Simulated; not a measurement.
## Run report: AlSi₂H₆ClO₂, molecular dynamics (part 1 of 2)

The run: molecular dynamics of AlSi₂H₆ClO₂, SMILES [SiH3][O][Al]([Cl])[O][SiH3]. Method and program: RKS PBE-d3bj/def2-SVP.

The geometry comes from this level: PBE0-D4/def2-TZVP.

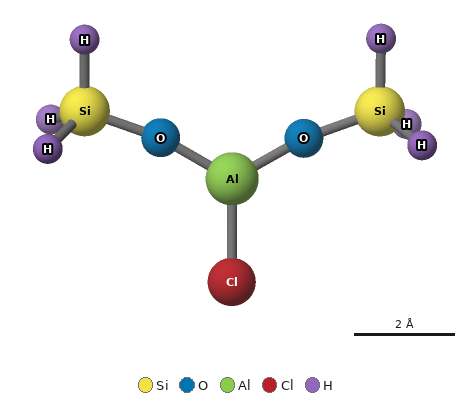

Figure 1. The starting structure (ball-and-stick view, seen on its broad side). Sticks mark near contacts. Bond lengths as drawn: Al–Cl 2.08 Å, Al–O 1.66 Å, H–Si 1.49 Å and O–Si 1.63 Å.

The input:
```yaml
crystal:
  periodic: [false, false, false]
  atoms:
    - {symbol: Si, position_ang: [-2.480577, -1.115681, 1.280164]}
    - {symbol: O, position_ang: [-1.064644, -0.839439, 0.527554]}
    - {symbol: Al, position_ang: [0.392473, -0.836550, -0.273902]}
    - {symbol: Cl, position_ang: [1.233309, -2.637137, -0.881881]}
    - {symbol: O, position_ang: [1.184933, 0.590079, -0.594845]}
    - {symbol: Si, position_ang: [2.165495, 1.810256, -1.039496]}
    - {symbol: H, position_ang: [-3.202402, 0.168601, 1.473370]}
    - {symbol: H, position_ang: [-3.323245, -2.026995, 0.462976]}
    - {symbol: H, position_ang: [-2.232693, -1.738570, 2.606679]}
    - {symbol: H, position_ang: [3.345746, 1.860958, -0.137627]}
    - {symbol: H, position_ang: [2.628488, 1.611149, -2.437680]}
    - {symbol: H, position_ang: [1.430118, 3.098330, -0.951112]}
basis:
  gaussian: {orbitals: def2-SVP}
hamiltonian: {xc: {name: PBE}, dispersion: d3bj}
md: {timestep: 0.5 fs, n_steps: 30, ensemble: nvt_langevin, temperature: 1500, initial_velocities: maxwell_boltzmann, friction: 0.01, seed: 649}
```

Hardware: 4 threads of Arm Neoverse V1, 23 GiB of memory available, shared host.

Launched with:
```bash
dft run in.yaml --threads 4 --pin off --events-out ev --progress --plain --max-ram 11315MiB
```

What the program printed:
```
Functional definition: PBE
  name "PBE"
  cite "Perdew, Burke & Ernzerhof, Phys. Rev. Lett. 77, 3865 (1996) doi:10.1103/PhysRevLett.77.3865"
  parent pbe
  parameter kappa = 0.804
  parameter beta = 0.06672455060314922
  exchange = pbe_x(kappa = kappa, mu = beta*pi^2/3)
  correlation = pbe_c(beta = beta)
1414 factors; their error is unknown
mean field evaluation 1: about -39024.6415 eV, gradient 8.4e1 eV
mean field evaluation 2: about -38953.4228 eV, gradient 2.0e2 eV
mean field evaluation 4: about -39036.9240 eV, gradient 1.1e1 eV
mean field evaluation 8: about -39037.2857 eV, gradient 3.7e-1 eV
mean field evaluation 16: about -39037.1877 eV, gradient 1.9e-4 eV
mean field -39037.18772832 eV, -1434.5901886594 hartree, gradient 3.3e-5 eV, S^2 0.000000; 0 other end points of the search recorded, 0 dependent functions left out
the calculation of the forces begins
reference -39037.18777784 eV, -1434.5901904793 hartree; 40, 40 occupied and 90, 90 virtual orbitals, 1414 factors
md step     0: t =     0.00 fs  T =  1375.0 K  F+E_penalty+E_count = -39037.45423273 eV  E_kin = 2.132790 eV  (27 SCF iters)
these checks for a lower state are left out or cut short: starts, cluster_reference, orbital_swaps, neighbouring_geometries, increment
1414 factors; their error is unknown
mean field -39037.19650975 eV, -1434.5905113711 hartree, gradient 1.6e-5 eV, S^2 0.000000; 0 other end points of the search recorded, 0 dependent functions left out
the calculation of the forces begins
reference -39037.19655941 eV, -1434.5905131962 hartree; 40, 40 occupied and 90, 90 virtual orbitals, 1414 factors
md step     1: t =     0.50 fs  T =  1446.4 K  F+E_penalty+E_count = -39037.46257121 eV  E_kin = 2.243606 eV  (29 SCF iters)
[... from here on the SCF iterations and repeated set-up lines of each step are left out, up to the last step ...]
md step     2: t =     1.00 fs  T =  1382.8 K  F+E_penalty+E_count = -39037.42648711 eV  E_kin = 2.144860 eV  (28 SCF iters)
md step     3: t =     1.50 fs  T =  1405.4 K  F+E_penalty+E_count = -39037.35462263 eV  E_kin = 2.179914 eV  (29 SCF iters)
md step     4: t =     2.00 fs  T =  1336.3 K  F+E_penalty+E_count = -39037.25647361 eV  E_kin = 2.072699 eV  (29 SCF iters)
md step     5: t =     2.50 fs  T =  1317.7 K  F+E_penalty+E_count = -39037.14225717 eV  E_kin = 2.043888 eV  (29 SCF iters)
md step     6: t =     3.00 fs  T =  1330.8 K  F+E_penalty+E_count = -39037.01838980 eV  E_kin = 2.064236 eV  (28 SCF iters)
md step     7: t =     3.50 fs  T =  1257.6 K  F+E_penalty+E_count = -39036.89519640 eV  E_kin = 1.950630 eV  (29 SCF iters)
md step     8: t =     4.00 fs  T =  1047.1 K  F+E_penalty+E_count = -39036.78313081 eV  E_kin = 1.624241 eV  (29 SCF iters)
md step     9: t =     4.50 fs  T =   967.5 K  F+E_penalty+E_count = -39036.69272018 eV  E_kin = 1.500639 eV  (29 SCF iters)
md step    10: t =     5.00 fs  T =   851.9 K  F+E_penalty+E_count = -39036.62927928 eV  E_kin = 1.321415 eV  (29 SCF iters)
md step    11: t =     5.50 fs  T =   842.8 K  F+E_penalty+E_count = -39036.59154666 eV  E_kin = 1.307360 eV  (29 SCF iters)
md step    12: t =     6.00 fs  T =   900.0 K  F+E_penalty+E_count = -39036.57433984 eV  E_kin = 1.395969 eV  (29 SCF iters)
md step    13: t =     6.50 fs  T =   973.0 K  F+E_penalty+E_count = -39036.56836341 eV  E_kin = 1.509218 eV  (29 SCF iters)
md step    14: t =     7.00 fs  T =   978.5 K  F+E_penalty+E_count = -39036.56842631 eV  E_kin = 1.517812 eV  (29 SCF iters)
md step    15: t =     7.50 fs  T =   981.2 K  F+E_penalty+E_count = -39036.56815851 eV  E_kin = 1.521955 eV  (29 SCF iters)
md step    16: t =     8.00 fs  T =   904.0 K  F+E_penalty+E_count = -39036.55857152 eV  E_kin = 1.402236 eV  (29 SCF iters)
md step    17: t =     8.50 fs  T =   881.5 K  F+E_penalty+E_count = -39036.53902559 eV  E_kin = 1.367272 eV  (30 SCF iters)
md step    18: t =     9.00 fs  T =   817.9 K  F+E_penalty+E_count = -39036.50426544 eV  E_kin = 1.268700 eV  (28 SCF iters)
md step    19: t =     9.50 fs  T =   780.1 K  F+E_penalty+E_count = -39036.46189591 eV  E_kin = 1.209975 eV  (30 SCF iters)
md step    20: t =    10.00 fs  T =   765.4 K  F+E_penalty+E_count = -39036.42136978 eV  E_kin = 1.187163 eV  (30 SCF iters)
md step    21: t =    10.50 fs  T =   735.8 K  F+E_penalty+E_count = -39036.38043861 eV  E_kin = 1.141291 eV  (29 SCF iters)
md step    22: t =    11.00 fs  T =   708.9 K  F+E_penalty+E_count = -39036.34661996 eV  E_kin = 1.099616 eV  (29 SCF iters)
md step    23: t =    11.50 fs  T =   724.9 K  F+E_penalty+E_count = -39036.33380687 eV  E_kin = 1.124475 eV  (29 SCF iters)
md step    24: t =    12.00 fs  T =   743.7 K  F+E_penalty+E_count = -39036.34940149 eV  E_kin = 1.153608 eV  (29 SCF iters)
md step    25: t =    12.50 fs  T =   739.4 K  F+E_penalty+E_count = -39036.38784568 eV  E_kin = 1.146852 eV  (28 SCF iters)
md step    26: t =    13.00 fs  T =   771.1 K  F+E_penalty+E_count = -39036.44310805 eV  E_kin = 1.196062 eV  (29 SCF iters)
md step    27: t =    13.50 fs  T =   812.8 K  F+E_penalty+E_count = -39036.50484509 eV  E_kin = 1.260747 eV  (29 SCF iters)
md step    28: t =    14.00 fs  T =   807.8 K  F+E_penalty+E_count = -39036.55903715 eV  E_kin = 1.252980 eV  (29 SCF iters)
md step    29: t =    14.50 fs  T =   804.7 K  F+E_penalty+E_count = -39036.60624587 eV  E_kin = 1.248242 eV  (29 SCF iters)
these checks for a lower state are left out or cut short: starts, cluster_reference, orbital_swaps, neighbouring_geometries, increment
1414 factors; their error is unknown
mean field -39036.38676356 eV, -1434.5607537476 hartree, gradient 2.1e-5 eV, S^2 0.000000; 0 other end points of the search recorded, 0 dependent functions left out
the calculation of the forces begins
reference -39036.38681352 eV, -1434.5607555835 hartree; 40, 40 occupied and 90, 90 virtual orbitals, 1414 factors
1414 factors; their error is unknown
mean field evaluation 256: about -39036.4845 eV, gradient 3.3e-1 eV
mean field -39036.38676356 eV, -1434.5607537476 hartree, gradient 2.0e-5 eV, S^2 0.000000; 1 other end points of the search recorded, 0 dependent functions left out
the calculation of the forces begins
reference -39036.38681352 eV, -1434.5607555835 hartree; 40, 40 occupied and 90, 90 virtual orbitals, 1414 factors
md step    30: t =    15.00 fs  T =   804.3 K  F+E_penalty+E_count = -39036.64793464 eV  E_kin = 1.247594 eV  (28 SCF iters)
```

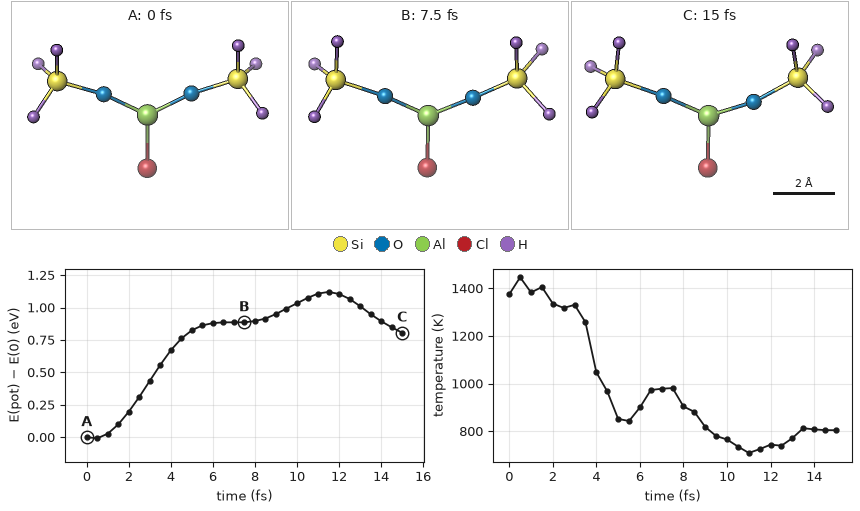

Figure 2. Frames of the molecular dynamics (ball-and-stick, seen at a tilt) above the curves, on which the letters mark them. The trajectory kept here has 31 frames over 15 fs. The temperature starts at 1375 K, ranges from 709 to 1446 K and averages 799 K over the second half. The potential energy ends 0.806 eV above its first value. After an unweighted best fit of the last frame on the first, the root-mean-square displacement is 0.27 Å, and H9 has moved furthest (0.49 Å).

```
Total energy: -39036.64798459 eV, -1434.5703534435 hartree
Atom 0 at    -2.508982    -1.053259     1.322660 Å, force    -0.087465     2.702519    -0.960793 eV/Å
Atom 1 at    -1.183160    -0.985110     0.310344 Å, force    -0.219309    -0.177859     1.197187 eV/Å
Atom 2 at     0.428904    -0.944323    -0.175695 Å, force    -0.269658     3.348576    -0.324232 eV/Å
Atom 3 at     1.153337    -2.636532    -0.884517 Å, force     1.251252    -2.464789    -0.806550 eV/Å
Atom 4 at     1.194721     0.559486    -0.604788 Å, force     0.704536     0.047619     0.393144 eV/Å
Atom 5 at     2.255942     1.872208    -0.940297 Å, force    -1.129299    -1.547942    -0.570536 eV/Å
Atom 6 at    -3.091284     0.369783     1.419023 Å, force     0.054409    -0.365367    -0.493877 eV/Å
Atom 7 at    -3.429553    -1.969238     0.770793 Å, force    -1.193860    -1.218906    -0.833374 eV/Å
Atom 8 at    -2.574483    -1.240656     2.737131 Å, force     0.968501    -0.806259     1.621875 eV/Å
Atom 9 at     3.559359     1.890260    -0.250636 Å, force     0.464755    -0.374081     0.350951 eV/Å
Atom 10 at     2.522503     1.904390    -2.436044 Å, force    -0.066313     0.003105     0.259987 eV/Å
Atom 11 at     1.576908     3.077832    -0.498916 Å, force    -0.477550     0.853384     0.166217 eV/Å
Dipole moment:     0.200109    -0.023437     0.234712 e Å
```

Trajectory as extended XYZ (Å, eV, eV/Å), 31 frames, from step=0 to step=30:
```
12
Properties=species:S:1:pos:R:3:forces:R:3 step=0 time_fs=0.0 energy=-39037.45423 temperature=1375.0
Si   -2.4806   -1.1157    1.2802   -0.7683  -0.1300   0.4173
O    -1.0646   -0.8394    0.5276    0.3160   0.1960  -0.1548
Al    0.3925   -0.8366   -0.2739    0.2268  -0.4870  -0.1668
Cl    1.2333   -2.6371   -0.8819    0.1505  -0.3231  -0.1094
O     1.1849    0.5901   -0.5948   -0.3225  -0.1907   0.1647
Si    2.1655    1.8103   -1.0395    0.5215   0.6771  -0.2283
H    -3.2024    0.1686    1.4734   -0.1924   0.2777   0.0599
H    -3.3232   -2.0270    0.4630   -0.2272  -0.2144  -0.1711
H    -2.2327   -1.7386    2.6067    0.0210  -0.1445   0.3171
H     3.3457    1.8610   -0.1376    0.2884   0.0428   0.1933
H     2.6285    1.6111   -2.4377    0.1263  -0.0162  -0.3302
H     1.4301    3.0983   -0.9511   -0.1400   0.3122   0.0081
12
Properties=species:S:1:pos:R:3:forces:R:3 step=1 time_fs=0.5 energy=-39037.46257 temperature=1446.4
Si   -2.4776   -1.1139    1.2807   -1.4474  -0.0206   0.5026
O    -1.0704   -0.8450    0.5214    0.4755   0.1819  -0.2016
Al    0.3942   -0.8411   -0.2709    0.1441  -0.4137  -0.1480
Cl    1.2312   -2.6344   -0.8844    0.1943  -0.4256  -0.1314
O     1.1824    0.5850   -0.5961   -0.1053   0.1086   0.0846
Si    2.1700    1.8140   -1.0371    0.2270   0.4564  -0.4594
H    -3.2072    0.1978    1.4846    0.0295  -0.1446  -0.0756
H    -3.3402   -2.0528    0.4653    0.0455   0.0955   0.0786
H    -2.2581   -1.7087    2.6339    0.0752  -0.1282   0.1577
H     3.3434    1.8574   -0.1390    0.4150   0.0266   0.2579
H     2.6224    1.6123   -2.4559    0.0472   0.0464  -0.0436
H     1.4378    3.1084   -0.9273   -0.1006   0.2175  -0.0220
12
Properties=species:S:1:pos:R:3:forces:R:3 step=2 time_fs=1.0 energy=-39037.42649 temperature=1382.8
Si   -2.4746   -1.1119    1.2816   -2.0597   0.0277   0.6189
O    -1.0760   -0.8503    0.5148    0.6181   0.1681  -0.2381
Al    0.3960   -0.8453   -0.2677    0.0667  -0.3599  -0.1338
Cl    1.2289   -2.6321   -0.8868    0.2348  -0.5199  -0.1512
O     1.1801    0.5798   -0.5973    0.1045   0.4037   0.0126
Si    2.1744    1.8177   -1.0344   -0.0656   0.2572  -0.6956
H    -3.2110    0.2249    1.4972    0.2046  -0.4819  -0.2024
H    -3.3579   -2.0790    0.4678    0.3006   0.3859   0.2982
H    -2.2846   -1.6782    2.6616    0.1359  -0.1161  -0.0164
H     3.3415    1.8543   -0.1414    0.5487   0.0073   0.3304
H     2.6153    1.6137   -2.4742   -0.0209   0.1043   0.2287
H     1.4469    3.1190   -0.9040   -0.0675   0.1236  -0.0514
12
Properties=species:S:1:pos:R:3:forces:R:3 step=3 time_fs=1.5 energy=-39037.35462 temperature=1405.4
Si   -2.4719   -1.1099    1.2826   -2.5782   0.0243   0.7346
O    -1.0818   -0.8552    0.5077    0.7425   0.1509  -0.2641
Al    0.3978   -0.8494   -0.2644   -0.0108  -0.3038  -0.1193
Cl    1.2269   -2.6298   -0.8888    0.2767  -0.6167  -0.1723
O     1.1778    0.5747   -0.5986    0.3068   0.6896  -0.0545
Si    2.1787    1.8216   -1.0314   -0.3589   0.1013  -0.9084
H    -3.2116    0.2482    1.5096    0.3228  -0.7245  -0.3130
H    -3.3763   -2.1045    0.4688    0.5317   0.6487   0.4903
H    -2.3111   -1.6478    2.6882    0.1997  -0.1159  -0.1875
H     3.3401    1.8524   -0.1430    0.6751  -0.0165   0.3983
H     2.6090    1.6157   -2.4920   -0.0818   0.1592   0.4850
H     1.4565    3.1316   -0.8789   -0.0254   0.0033  -0.0892
12
Properties=species:S:1:pos:R:3:forces:R:3 step=4 time_fs=2.0 energy=-39037.25647 temperature=1336.3
Si   -2.4698   -1.1080    1.2834   -3.0197  -0.0002   0.8914
O    -1.0879   -0.8601    0.4998    0.8609   0.1352  -0.2884
Al    0.3997   -0.8541   -0.2609   -0.0853  -0.2204  -0.1034
Cl    1.2250   -2.6275   -0.8902    0.3230  -0.7231  -0.1973
O     1.1763    0.5694   -0.5998    0.4920   0.9475  -0.1110
Si    2.1830    1.8258   -1.0287   -0.6512  -0.0202  -1.0567
H    -3.2111    0.2684    1.5216    0.4089  -0.9083  -0.4127
H    -3.3941   -2.1293    0.4706    0.7257   0.8720   0.6420
H    -2.3372   -1.6188    2.7145    0.2643  -0.1149  -0.3735
H     3.3403    1.8522   -0.1447    0.7800  -0.0405   0.4533
H     2.6031    1.6174   -2.5070   -0.1265   0.2092   0.6905
H     1.4642    3.1452   -0.8534    0.0279  -0.1362  -0.1343
12
Properties=species:S:1:pos:R:3:forces:R:3 step=5 time_fs=2.5 energy=-39037.14226 temperature=1317.7
Si   -2.4679   -1.1058    1.2840   -3.3816  -0.0291   1.0834
O    -1.0938   -0.8656    0.4915    0.9639   0.1225  -0.3085
Al    0.4017   -0.8591   -0.2575   -0.1555  -0.1241  -0.0877
Cl    1.2230   -2.6256   -0.8914    0.3725  -0.8350  -0.2252
O     1.1748    0.5641   -0.6012    0.6647   1.1853  -0.1575
Si    2.1871    1.8302   -1.0261   -0.9326  -0.1304  -1.1650
H    -3.2097    0.2853    1.5340    0.4697  -1.0392  -0.5058
H    -3.4102   -2.1517    0.4743    0.8768   1.0493   0.7497
H    -2.3621   -1.5905    2.7398    0.3295  -0.1192  -0.5593
H     3.3422    1.8527   -0.1479    0.8724  -0.0644   0.5035
H     2.5965    1.6189   -2.5197   -0.1593   0.2554   0.8549
H     1.4710    3.1583   -0.8274    0.0795  -0.2712  -0.1824
12
Properties=species:S:1:pos:R:3:forces:R:3 step=6 time_fs=3.0 energy=-39037.01839 temperature=1330.8
Si   -2.4662   -1.1036    1.2843   -3.6775  -0.0552   1.2849
O    -1.0994   -0.8718    0.4830    1.0605   0.1141  -0.3240
Al    0.4038   -0.8644   -0.2542   -0.2343  -0.0231  -0.0654
Cl    1.2209   -2.6238   -0.8924    0.4275  -0.9561  -0.2578
O     1.1726    0.5589   -0.6027    0.8370   1.4175  -0.2008
Si    2.1907    1.8345   -1.0233   -1.1794  -0.2324  -1.2348
H    -3.2070    0.2986    1.5476    0.5077  -1.1212  -0.5970
H    -3.4228   -2.1705    0.4773    0.9868   1.1853   0.8289
H    -2.3874   -1.5618    2.7640    0.3985  -0.1382  -0.7326
H     3.3469    1.8529   -0.1515    0.9314  -0.0906   0.5308
H     2.5895    1.6214   -2.5315   -0.1882   0.2994   1.0038
H     1.4771    3.1704   -0.7983    0.1297  -0.3995  -0.2359
12
Properties=species:S:1:pos:R:3:forces:R:3 step=7 time_fs=3.5 energy=-39036.89520 temperature=1257.6
Si   -2.4649   -1.1011    1.2846   -3.9245  -0.0724   1.4814
O    -1.1052   -0.8782    0.4744    1.1780   0.1086  -0.3501
Al    0.4062   -0.8699   -0.2511   -0.3328   0.0896  -0.0311
Cl    1.2187   -2.6220   -0.8933    0.4867  -1.0852  -0.2944
O     1.1703    0.5538   -0.6045    1.0013   1.6299  -0.2395
Si    2.1944    1.8387   -1.0206   -1.3787  -0.3198  -1.2453
H    -3.2025    0.3092    1.5608    0.5253  -1.1663  -0.6829
H    -3.4320   -2.1865    0.4820    1.0609   1.2870   0.8805
H    -2.4131   -1.5324    2.7859    0.4716  -0.1719  -0.8763
H     3.3540    1.8539   -0.1539    0.9409  -0.1165   0.5229
H     2.5830    1.6253   -2.5417   -0.2098   0.3356   1.1268
H     1.4812    3.1807   -0.7688    0.1811  -0.5187  -0.2920
12
Properties=species:S:1:pos:R:3:forces:R:3 step=8 time_fs=4.0 energy=-39036.78313 temperature=1047.1
Si   -2.4639   -1.0983    1.2853   -4.1194  -0.0706   1.6594
O    -1.1110   -0.8838    0.4662    1.2935   0.1002  -0.3747
Al    0.4087   -0.8752   -0.2481   -0.4356   0.2174   0.0074
Cl    1.2165   -2.6204   -0.8943    0.5460  -1.2149  -0.3325
O     1.1684    0.5493   -0.6065    1.1387   1.8004  -0.2681
Si    2.1982    1.8424   -1.0182   -1.5242  -0.3887  -1.1966
H    -3.1967    0.3195    1.5718    0.5318  -1.1971  -0.7566
H    -3.4384   -2.1992    0.4893    1.1073   1.3606   0.9073
H    -2.4385   -1.5049    2.8055    0.5446  -0.2077  -0.9955
H     3.3631    1.8545   -0.1556    0.9120  -0.1391   0.4906
H     2.5774    1.6307   -2.5482   -0.2209   0.3598   1.2025
H     1.4851    3.1892   -0.7415    0.2261  -0.6203  -0.3433
12
Properties=species:S:1:pos:R:3:forces:R:3 step=9 time_fs=4.5 energy=-39036.69272 temperature=967.5
Si   -2.4633   -1.0955    1.2865   -4.2471  -0.0610   1.7999
O    -1.1161   -0.8887    0.4581    1.3680   0.0868  -0.3738
Al    0.4112   -0.8805   -0.2450   -0.5187   0.3726   0.0381
Cl    1.2145   -2.6189   -0.8951    0.6055  -1.3430  -0.3716
O     1.1668    0.5458   -0.6084    1.2385   1.9126  -0.2828
Si    2.2015    1.8460   -1.0160   -1.5849  -0.4481  -1.0734
H    -3.1903    0.3282    1.5794    0.5293  -1.2104  -0.8138
H    -3.4421   -2.2087    0.4975    1.1322   1.4100   0.9196
H    -2.4637   -1.4800    2.8239    0.6156  -0.2402  -1.1012
H     3.3747    1.8548   -0.1560    0.8256  -0.1575   0.4224
H     2.5730    1.6373   -2.5496   -0.2229   0.3731   1.2233
H     1.4892    3.1958   -0.7168    0.2590  -0.6949  -0.3866
12
Properties=species:S:1:pos:R:3:forces:R:3 step=10 time_fs=5.0 energy=-39036.62928 temperature=851.9
Si   -2.4630   -1.0926    1.2877   -4.3053  -0.0785   1.8965
O    -1.1206   -0.8930    0.4498    1.3929   0.0680  -0.3451
Al    0.4139   -0.8857   -0.2417   -0.5834   0.5431   0.0604
Cl    1.2124   -2.6176   -0.8958    0.6654  -1.4682  -0.4116
O     1.1650    0.5434   -0.6101    1.3153   1.9822  -0.2859
Si    2.2043    1.8494   -1.0137   -1.6023  -0.4825  -0.8847
H    -3.1824    0.3311    1.5838    0.5049  -1.1721  -0.8555
H    -3.4448   -2.2150    0.5076    1.1460   1.4405   0.9164
H    -2.4889   -1.4575    2.8397    0.6875  -0.2732  -1.1847
H     3.3879    1.8563   -0.1547    0.6961  -0.1728   0.3268
H     2.5669    1.6457   -2.5463   -0.2082   0.3740   1.1891
H     1.4919    3.2017   -0.6954    0.2911  -0.7605  -0.4218
```

Time and hardware: the run behind this (12 atoms in its input) took 47 s of wall time on 4 threads of Arm Neoverse V1. The machine was shared with other jobs. The program was a development build.
